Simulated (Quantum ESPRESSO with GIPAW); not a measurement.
# AlN: what the functional does to the shieldings

AlN in the hexagonal space group P6₃/mmc. The magnetic shielding tensors come from the GIPAW calculations (LDA, Wu-Cohen and PBEsol, Quantum ESPRESSO), after the atoms had been relaxed in the given cell. Atoms, cutoff and mesh are the same in all of them. The shieldings leave out the macroscopic shape term, which is the same for all sites.

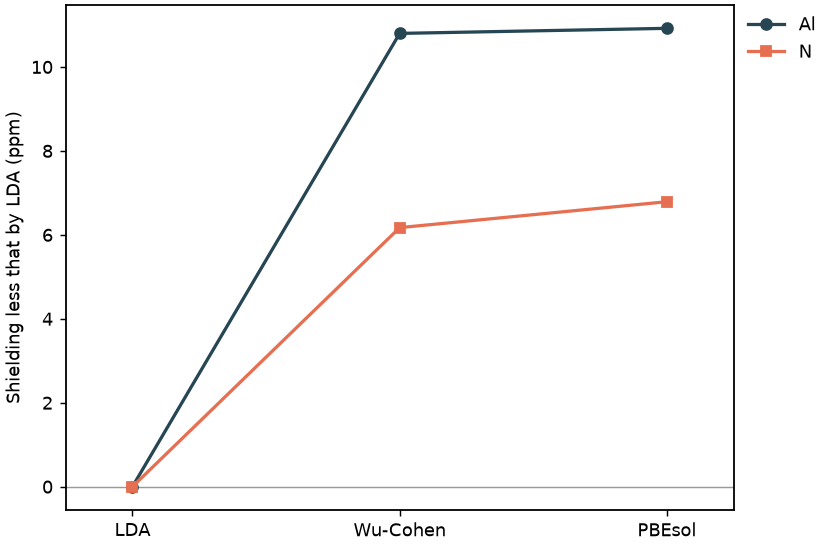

| site | neighbours | LDA (ppm) | Wu-Cohen (ppm) | PBEsol (ppm) |
| --- | --- | --- | --- | --- |
| Al | five N at 1.91 to 2.09 Å | 493.0 | 503.8 | 503.9 |
| N | five Al at 1.91 to 2.09 Å | 84.0 | 90.1 | 90.8 |

Al answers more to the functional: its shielding spans 10.9 ppm, that of N 6.8 ppm. Shieldings of different functionals shouldn't be mixed: a shift needs its reference from the same one. AlN normally takes another structure (P6₃mc).

Wall times in the study that this comes from, which may hold more runs than are used here (AlN, 4 atoms, k-mesh 8×8×6, cutoff 55 Ry), all on 2 MPI ranks of Arm Neoverse V2, shared host:

| program | run | level | wall time |
| --- | --- | --- | --- |
| Quantum ESPRESSO's pw.x | SCF | PBEsol | 16 s |
| Quantum ESPRESSO's gipaw.x | NMR shieldings | PBEsol | 93 s |
| Quantum ESPRESSO's pw.x | SCF | LDA | 11 s |
| Quantum ESPRESSO's gipaw.x | NMR shieldings | LDA | 88 s |
| Quantum ESPRESSO's pw.x | SCF | Wu-Cohen | 15 s |
| Quantum ESPRESSO's gipaw.x | NMR shieldings | Wu-Cohen | 89 s |

Each time is that of one step. Some steps read the files of earlier runs, which need not all be listed here.

[This study's Quantum ESPRESSO runs used a patched development version (8.0dev).]
